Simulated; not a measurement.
**Geometry relaxation, with input and output: C₃₃H₄ (part 1 of 3)**

C₃₃H₄ (slab, 37 atoms in the cell), computed with DFT PBE, scalar-relativistic, plane waves, PAW, no spin polarisation.

The structure derives from an entry of the Crystallography Open Database. The input holds or restrains some coordinates. Forces given for the steps count only the free coordinates. It belongs to a series of runs on one base structure; here: CH4 put at a top C site.

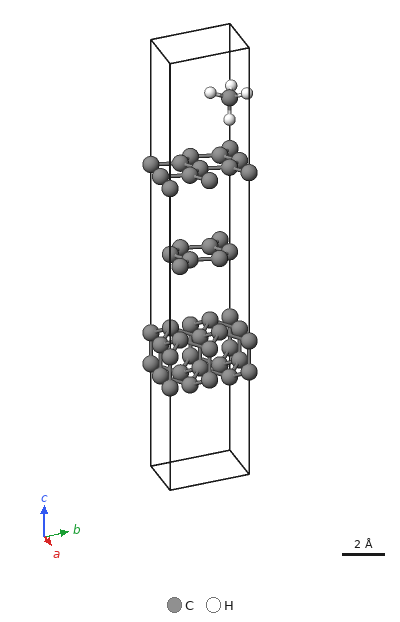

The starting structure (ball-and-stick view of the cell of the calculation, with the vacuum cut short, seen slightly off an axis). An atom can appear more than once, as a periodic image. Near neighbours in the periodic cell (some may lie outside the picture): C has 3 C at 1.46 to 1.55 Å; C has 4 C at 1.55 Å; H has 1 C at 1.09 Å; C has 4 H at 1.09 Å.

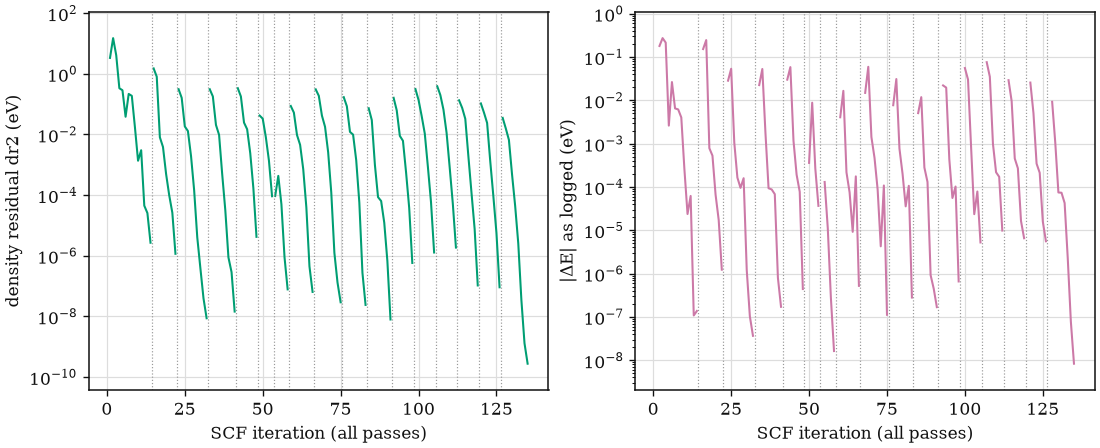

Convergence of the self-consistent field: density residual dr2 and size of the energy change against the SCF iteration. The dotted lines part the SCF passes of the relaxation: geometry steps, rejected trials and re-solves on a re-selected basis. The 17 passes take 5 to 14 iterations each, 135 in all.

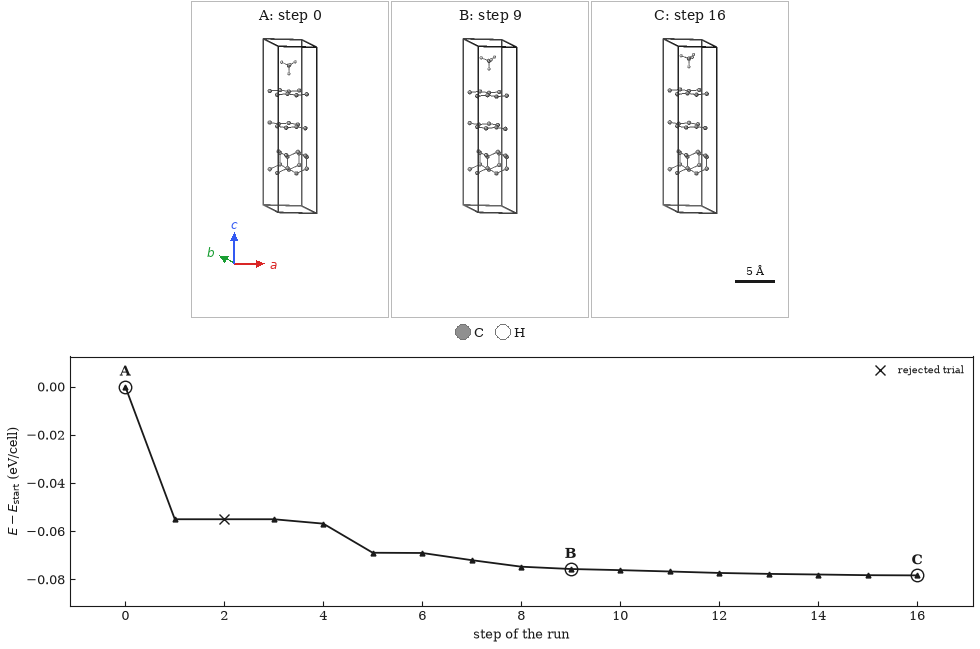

Frames of the restrained relaxation (ball-and-stick view of the cell of the calculation, with the vacuum cut short (origin shifted), seen slightly off an axis) above the curves, on which the letters mark them (the first geometry is step 0 here and step 1 in the log).

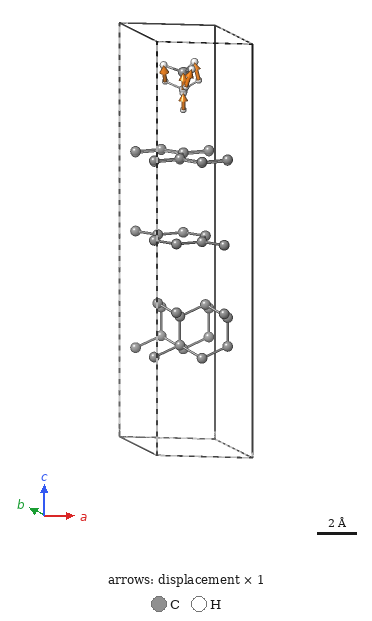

Start (faint) and end (solid) with the displacements as orange arrows, at true length (ball-and-stick view of the cell of the calculation, with the vacuum cut short (origin shifted), seen slightly off an axis). After 16 geometry steps the energy has fallen by 78.3 meV per cell of the calculation. Largest force component: 0.16 eV/Å at the start, 0.0095 eV/Å at the end. The line search rejected the trial step at point 2 (counted from 0) and went back. The largest moves, 0.99 Å, are those of H35, H36 and H37. By element the largest moves are H 0.99 Å, C 0.93 Å. The cell doesn't change. Among the contacts that change: C34–H35 1.090 → 1.096 Å. (Atoms are counted from 1 in the order of the input.)

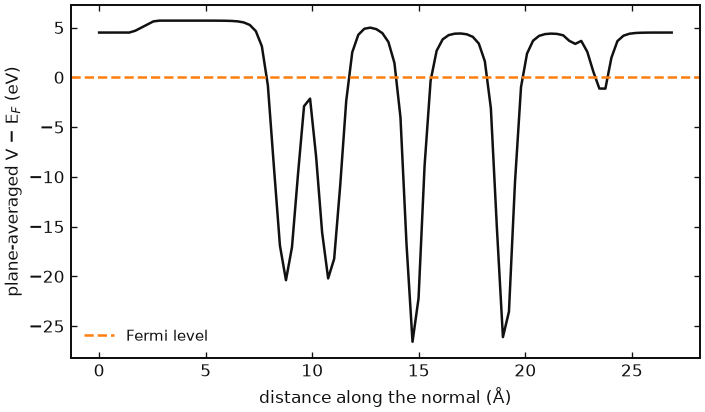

Plane average of the electrostatic potential energy of an electron across the cell, from the Fermi level. The vacuum level lies 4.50 eV above the Fermi level on the upper side and 5.69 eV on the lower.

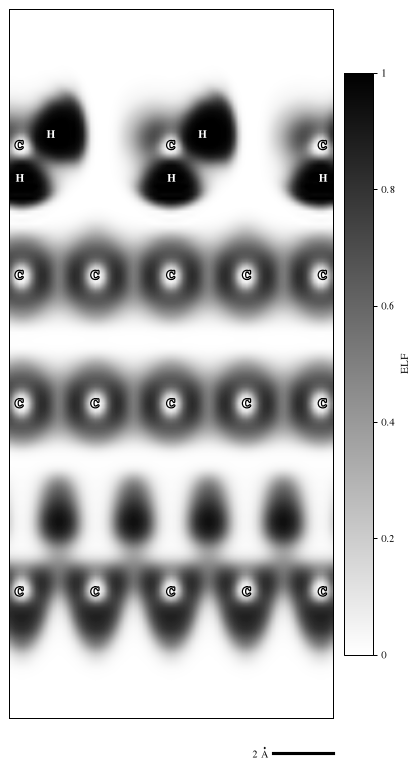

Electron localisation function on the (11̄0) plane of the calculation cell, a cut from vacuum to vacuum. In a PAW calculation such maps are meaningful between the atoms, not at the nuclei.

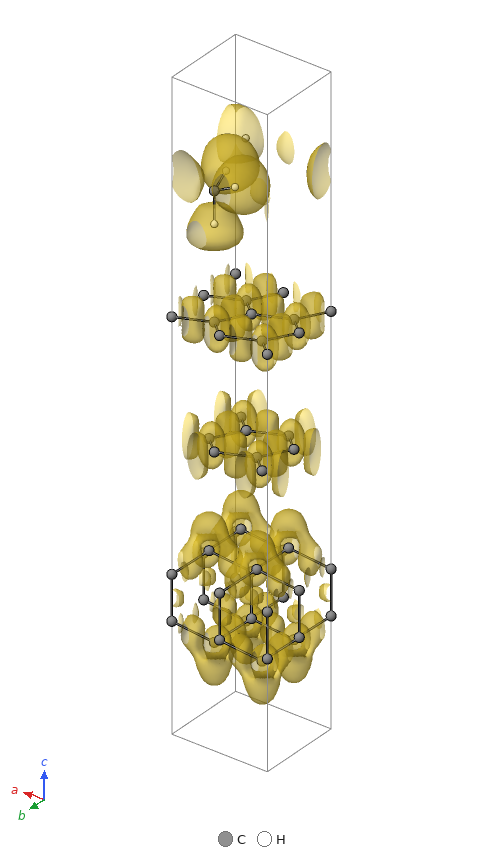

Isosurface of the ELF at 0.75 (yellow), seen at an oblique angle. Core shells and regions of very low density are left out. Sticks mark near contacts. Along the contacts the grid gives the following. C–C (1.46 Å): the ELF peaks at about 0.95 between the atoms, as expected for localised, shared-pair bonding.

These pictures come from the run below.

**Input**
```yaml
crystal:
  lattice:
    - [5.0508284732, 0.0, 0.0]
    - [-2.5254142366, 4.3741457679, 0.0]
    - [0.0, 0.0, 27.1511742912]
  atoms:
    - { symbol: C, position: [0.6666666667, 0.3333333333, 0.3130619659] }
    - { symbol: C, position: [0.6666666667, 0.8333333333, 0.3130619659] }
    - { symbol: C, position: [0.1666666667, 0.3333333333, 0.3130619659] }
    - { symbol: C, position: [0.1666666667, 0.8333333333, 0.3130619659] }
    - { symbol: C, position: [0.5, 0.5, 0.3320481806] }
    - { symbol: C, position: [0.5, 0.0, 0.3320481806] }
    - { symbol: C, position: [0.0, 0.5, 0.3320481806] }
    - { symbol: C, position: [0.0, 0.0, 0.3320481806] }
    - { symbol: C, position: [0.0, 0.5, 0.3890068244] }
    - { symbol: C, position: [0.0, 0.0, 0.3890068244] }
    - { symbol: C, position: [0.5, 0.5, 0.3890068244] }
    - { symbol: C, position: [0.5, 0.0, 0.3890068244] }
    - { symbol: C, position: [0.8333333333, 0.6666666667, 0.407993039] }
    - { symbol: C, position: [0.8333333333, 0.1666666667, 0.407993039] }
    - { symbol: C, position: [0.3333333333, 0.6666666667, 0.407993039] }
    - { symbol: C, position: [0.3333333333, 0.1666666667, 0.407993039] }
    - { symbol: C, position: [0.3333333333, 0.6666666667, 0.5431357121] }
    - { symbol: C, position: [0.3333333333, 0.1666666667, 0.5431357121] }
    - { symbol: C, position: [0.8333333333, 0.6666666667, 0.5431357121] }
    - { symbol: C, position: [0.8333333333, 0.1666666667, 0.5431357121] }
    - { symbol: C, position: [0.1666666667, 0.8333333333, 0.5431776148] }
    - { symbol: C, position: [0.1666666667, 0.3333333333, 0.5431776148] }
    - { symbol: C, position: [0.6666666667, 0.8333333333, 0.5431776148] }
    - { symbol: C, position: [0.6666666667, 0.3333333333, 0.5431776148] }
    - { symbol: C, position: [0.6666666667, 0.8333333333, 0.6986501403] }
    - { symbol: C, position: [0.6666666667, 0.3333333333, 0.6986501403] }
    - { symbol: C, position: [0.1666666667, 0.8333333333, 0.6986501403] }
    - { symbol: C, position: [0.1666666667, 0.3333333333, 0.6986501403] }
    - { symbol: C, position: [0.5, 0.0, 0.6986377896] }
    - { symbol: C, position: [0.5, 0.5, 0.6986377896] }
    - { symbol: C, position: [0.0, 0.0, 0.6986377896] }
    - { symbol: C, position: [0.0, 0.5, 0.6986377896] }
    - { symbol: H, position: [0.6666666667, 0.8333333333, 0.7863074907] }
    - { symbol: C, position: [0.6666666667, 0.8333333333, 0.826453084] }
    - { symbol: H, position: [0.6056563861, 0.6060781765, 0.8397011298] }
    - { symbol: H, position: [0.8939218235, 0.9995782096, 0.8397011298] }
    - { symbol: H, position: [0.5004217904, 0.8943436139, 0.8397011298] }
basis:
  ecutwfc: 420
kpoints:
  mp_grid: { grid: [6, 6, 1] }
hamiltonian:
  xc: pbe
scf:
  occupations: { method: gaussian, width: 0.05 }
output:
  forces: true
  eigenvalues: true
  write_density: true
  write_potential: true
  elf: true
  volumetric_format: npy
relax:
  adjacent_minimum: "off"
  f_tol: 0.03
  max_steps: 70
  constraints: [{ sites: [0, 1, 2, 3, 4, 5, 6, 7, 8, 9, 10, 11, 12, 13, 14, 15] }]
efield:
  axis: 3
  dipole_correction: true
  ramp_width: 0.04
```

Command:
```bash
dft run input.yaml --threads 4 --pin off --max-ram 12288MiB --backend cpu --events-out ev --progress --plain --runs-dir out
```

**Output**
```
Engine: dft, x86_64-unknown-linux-gnu
Pseudopotentials: kind: paw
Pseudopotential: C, paw, valence charge 4, recommended cutoff 420 eV (normal), C.paw
Pseudopotential: H, paw, valence charge 1, recommended cutoff 420 eV (normal), H.paw
Functional definition: PBE
  parameter kappa = 0.804
  parameter beta = 0.06672455060314922
  exchange = pbe_x(kappa = kappa, mu = beta*pi^2/3)
  correlation = pbe_c(beta = beta)
Crystal: 37 atoms, lattice volume = 599.853 Å³
Basis set: ecut = 420 eV, 11857 PW (Γ), exchange–correlation on 72×72×384 points (8 copies of the dense FFT grid, shifted against one another)
Bands: 105, of which v1, the nominal top of the filled ones, is band 68 counted from 1 (67 counted from 0)
Symmetry: 3 space group operations
Space group: P3 (ITA 143), of the structure as read, at distance tolerance 8.4e-5 Å
k-points: 8 of 36 (time reversal used)
Non-local potential: C, projectors of the file, l = 0: 2, l = 1: 2, l = 2: 1
Non-local potential: H, projectors of the file, l = 0: 2, l = 1: 1
PAW form: soft (Blöchl's): semilocal exchange-correlation on the pseudo side does not see the compensation charge
PAW one-centre angular grid: C, 110 points (default); XC on 64 Gauss nodes
PAW one-centre angular grid: H, 110 points (default); XC on 64 Gauss nodes
Initial density: superposition of atomic densities (neutral atoms: chi_scale 0, normalization atom), corrected by the library's trained network
Initial wavefunctions: pseudopotential atomic-orbital guess
Functional: x = pbe(κ = 0.804, μ = 0.2195149727645171), c = pbe(β = 0.06672455060314922)
SCF iter   1: F=—  HF=-8328.125789 eV  |F-HF|=—  |Δ(HF+E_count)|=         —  Δρ=1.11e-2  dr2=3.33e0  ethr=1.77e-3  p=0.148 e·Å  D=4.46e-2 V/Å  ΔV_dip=-1.21 eV  dr2_dipole=7.81e-1  V_vac-E_F(+/−)=5.28/6.49 eV  ⟨swp⟩=10.1  Hψ=4911  notcnv=0  defer=149
efield: sawtooth ramp at fractional position 0.0564 (placed from the atoms, in the widest stretch of the axis that holds none; the zero of the levels goes with the place), width 0.0400; the density the first Hamiltonian is built on has a dipole p = 0.148 e·Å; the dipole correction subtracts the counter field D = 4.46e-2 V/Å, which shifts the + side's vacuum level by -1.21 eV against the − side's; the planar-averaged density in the ramp window peaks in size at 1.4e-4 e/Å³
preconditioner: auto → LDOS  [insulator: Δε(μ)=0.242 eV  Ē_g=14.466 eV  σ=0.050 eV  W_gap=0.74  n_scr=96 (ndim 8)  ℏωp=17.7 eV  f_vac=0.454  D(μ)=8.30/eV (n_scr^D=42)  ε∞_Penn≈2.5  β→1.0]
SCF iter   2: F=—  HF=-8328.304605 eV  |F-HF|=—  |Δ(HF+E_count)|=   1.79e-1  Δρ=1.92e-2  dr2=1.50e1  ethr=1.77e-3  p=-0.011 e·Å  D=-3.29e-3 V/Å  ΔV_dip=0.09 eV  dr2_dipole=4.31e0  V_vac-E_F(+/−)=5.46/5.37 eV  ⟨swp⟩=2.0  Hψ=1051  notcnv=0  defer=202  recentre
SCF iter   3: F=—  HF=-8328.032665 eV  |F-HF|=—  |Δ(HF+E_count)|=   2.72e-1  Δρ=1.17e-2  dr2=4.06e0  ethr=1.77e-3  p=0.377 e·Å  D=1.14e-1 V/Å  ΔV_dip=-3.09 eV  dr2_dipole=1.72e0  V_vac-E_F(+/−)=3.43/6.51 eV  ⟨swp⟩=2.0  Hψ=873  notcnv=0  defer=198
SCF iter   4: F=—  HF=-8327.818933 eV  |F-HF|=—  |Δ(HF+E_count)|=   2.14e-1  Δρ=4.74e-3  dr2=3.33e-1  ethr=1.77e-3  p=0.206 e·Å  D=6.20e-2 V/Å  ΔV_dip=-1.68 eV  dr2_dipole=8.86e-4  V_vac-E_F(+/−)=4.46/6.14 eV  ⟨swp⟩=1.0  Hψ=968  notcnv=0  defer=177
SCF iter   5: F=—  HF=-8327.816331 eV  |F-HF|=—  |Δ(HF+E_count)|=   2.60e-3  Δρ=1.94e-3  dr2=2.86e-1  ethr=2.45e-4  p=0.168 e·Å  D=5.08e-2 V/Å  ΔV_dip=-1.38 eV  dr2_dipole=7.04e-2  V_vac-E_F(+/−)=4.43/5.81 eV  ⟨swp⟩=2.0  Hψ=887  notcnv=0  defer=240
SCF iter   6: F=—  HF=-8327.789988 eV  |F-HF|=—  |Δ(HF+E_count)|=   2.63e-2  Δρ=9.02e-4  dr2=3.82e-2  ethr=2.10e-4  p=0.139 e·Å  D=4.20e-2 V/Å  ΔV_dip=-1.14 eV  dr2_dipole=1.03e-2  V_vac-E_F(+/−)=4.61/5.75 eV  ⟨swp⟩=1.0  Hψ=741  notcnv=0  defer=240
SCF iter   7: F=—  HF=-8327.796467 eV  |F-HF|=—  |Δ(HF+E_count)|=   6.48e-3  Δρ=1.25e-3  dr2=2.16e-1  ethr=2.81e-5  p=0.151 e·Å  D=4.56e-2 V/Å  ΔV_dip=-1.24 eV  dr2_dipole=1.14e-1  V_vac-E_F(+/−)=4.51/5.74 eV  ⟨swp⟩=1.1  Hψ=829  notcnv=0  defer=240  recentre
SCF iter   8: F=—  HF=-8327.790314 eV  |F-HF|=—  |Δ(HF+E_count)|=   6.15e-3  Δρ=1.20e-3  dr2=1.87e-1  ethr=2.81e-5  p=0.123 e·Å  D=3.73e-2 V/Å  ΔV_dip=-1.01 eV  dr2_dipole=1.28e-1  V_vac-E_F(+/−)=4.68/5.69 eV  ⟨swp⟩=2.0  Hψ=724  notcnv=0  defer=240
SCF iter   9: F=—  HF=-8327.786302 eV  |F-HF|=—  |Δ(HF+E_count)|=   4.01e-3  Δρ=3.91e-4  dr2=1.72e-2  ethr=2.81e-5  p=0.129 e·Å  D=3.90e-2 V/Å  ΔV_dip=-1.06 eV  dr2_dipole=1.10e-2  V_vac-E_F(+/−)=4.63/5.69 eV  ⟨swp⟩=1.0  Hψ=968  notcnv=0  defer=240
SCF iter  10: F=—  HF=-8327.786046 eV  |F-HF|=—  |Δ(HF+E_count)|=   2.55e-4  Δρ=1.25e-4  dr2=1.35e-3  ethr=1.26e-5  p=0.131 e·Å  D=3.96e-2 V/Å  ΔV_dip=-1.08 eV  dr2_dipole=6.29e-4  V_vac-E_F(+/−)=4.62/5.69 eV  ⟨swp⟩=1.0  Hψ=596  notcnv=0  defer=240
SCF iter  11: F=—  HF=-8327.786070 eV  |F-HF|=—  |Δ(HF+E_count)|=   2.37e-5  Δρ=1.39e-4  dr2=3.01e-3  ethr=9.96e-7  p=0.133 e·Å  D=4.02e-2 V/Å  ΔV_dip=-1.09 eV  dr2_dipole=1.95e-3  V_vac-E_F(+/−)=4.61/5.70 eV  ⟨swp⟩=1.0  Hψ=596  notcnv=0  defer=240
SCF iter  12: F=—  HF=-8327.786008 eV  |F-HF|=—  |Δ(HF+E_count)|=   6.19e-5  Δρ=2.22e-5  dr2=4.46e-5  ethr=9.96e-7  p=0.132 e·Å  D=3.98e-2 V/Å  ΔV_dip=-1.08 eV  dr2_dipole=3.07e-5  V_vac-E_F(+/−)=4.61/5.69 eV  ⟨swp⟩=1.0  Hψ=596  notcnv=0  defer=240
SCF iter  13: F=—  HF=-8327.786008 eV  |F-HF|=—  |Δ(HF+E_count)|=   1.08e-7  Δρ=1.32e-5  dr2=2.54e-5  ethr=1.65e-8  p=0.132 e·Å  D=3.98e-2 V/Å  ΔV_dip=-1.08 eV  dr2_dipole=1.69e-5  V_vac-E_F(+/−)=4.61/5.69 eV  ⟨swp⟩=37.1  Hψ=10737  notcnv=0
SCF iter  14: F=-8327.786004 eV  HF=-8327.786008 eV  |F-HF|=4.38e-6  |Δ(HF+E_count)|=   1.37e-7  Δρ=4.49e-6  dr2=2.67e-6  ethr=1.65e-8  p=0.132 e·Å  D=3.98e-2 V/Å  ΔV_dip=-1.08 eV  dr2_dipole=1.90e-6  V_vac-E_F(+/−)=4.61/5.69 eV  ⟨swp⟩=15.1  Hψ=5966  notcnv=0
SCF 1 converged in 14 iterations: F = -8327.786004 eV  dr2 = 2.67e-6
  greatest PAW one-centre occupation: 0.660 electrons in one spin orbital (limit 2), on the C atom at site 3 (counted from 0), in its partial waves of l = 0
relax step   1: F+E_penalty+E_count = -8327.78600355 eV  Δ(F+E_penalty+E_count) = +0.000e0 eV  max|allowed force component| = 1.616e-1 eV/Å  Δτ_max = 0.0000 Å  (14 SCF iters, dr2 threshold 2.25e-5 eV, accepted)
Initial density: handed on by an earlier stage of this run
Initial wavefunctions: those handed on with the density
iter 1 solved again at ethr=1.09e-3 eV; its pass at ethr=3.10e-3 eV (dr2=1.48e0 eV) is discarded
```

Cost: the PBE relaxation behind this (37 atoms in its input) needed 9.1 min of wall time on 4 threads (processor not recorded). The program was a development build.
